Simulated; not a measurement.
# Charge states of H_F in YF₃

H on an F site (H_F) in YF₃ (Pnma), in a supercell of 64 atoms. The energies are PBEsol results of an electronic-structure code. Formation energies are given with chemical potentials of the pure elements. For F that is the F-rich limit. Other conditions shift all charge states alike, by an amount that depends on the compounds of H too. Each straight piece belongs to one charge state, whose charge is the slope; dots mark the transition levels.

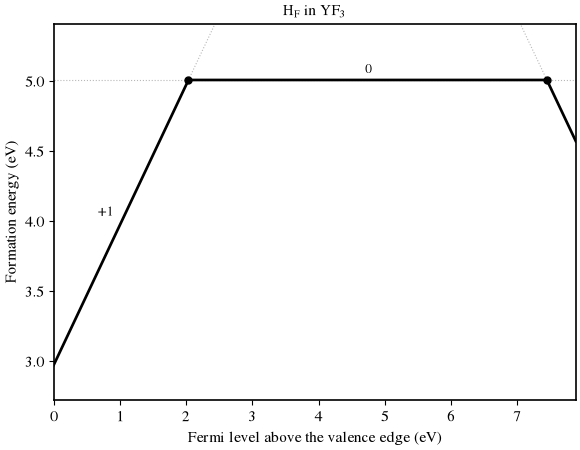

From the valence edge to the conduction edge the lowest charge state goes +1 → 0 → −1. The transition levels are ε(+1/0) = 2.04 eV and ε(0/−1) = 7.45 eV above the valence edge.

```
charge state  formation energy at the valence edge (eV)  at the conduction edge (eV)
          +1                                       2.97                        10.86
           0                                       5.01                         5.01
          −1                                      12.45                         4.57
```

Charge states from +1 to −1 were run. The corrections for finite cell size reach 0.22 eV. PBEsol gives a gap of 7.89 eV, probably less than the measured one, and it can misplace deep levels by an eV or more. The chemical potential of H is that of the pure element; where a compound with the host's elements holds it more firmly, the true limit is lower, which raises all these energies alike and leaves the levels alone.

Unless a measurement is named, the values are calculated.

Wall times in the study that this comes from, which may hold more runs than are used here, all on 4 threads of Arm Neoverse V1, shared host:

| run | level | formula | atoms | charge | k-mesh | cutoff | runs | wall time |
| --- | --- | --- | --- | --- | --- | --- | --- | --- |
| relaxation of atoms | PBEsol, spin-polarised | Y16HF47 | 64 | -1 | 1×1×1 | 420 eV | 1 | 4.7 min |
| relaxation of atoms | PBEsol | Y16HF47 | 64 | 0 | 1×1×1 | 420 eV | 1 | 57 s |
| relaxation of atoms | PBEsol, spin-polarised | Y16HF47 | 64 | +1 | 1×1×1 | 420 eV | 1 | 5.3 min |
| relaxation of atoms | PBEsol | YF3 | 32 | 0 | 1×1×2 | 420 eV | 1 | 6.3 s |
| SCF and bands | PBEsol | YF3 | 16 | 0 | 5×4×6 | 420 eV | 2 | 52 s each |
| SCF and fields at the nuclei, from a saved state | PBEsol, spin-polarised | Y16HF47 | 64 | -1 | 2×2×2 | 420 eV | 1 | 2.8 min |
| SCF, from a saved state | PBEsol | Y16HF47 | 64 | 0 | 2×2×2 | 420 eV | 3 | 64 to 84 s each |
| SCF and fields at the nuclei, from a saved state | PBEsol, spin-polarised | Y16HF47 | 64 | +1 | 2×2×2 | 420 eV | 1 | 2.3 min |
| SCF | PBEsol | YF3 | 32 | 0 | 2×2×4 | 420 eV | 1 | 8.6 s |
| place-levels (post-processing) | PBEsol | Y16HF47 | 64 | 0 | – | – | 1 | 0.39 s |

Each time is that of one step. Some steps read the files of earlier runs, which need not all be listed here.
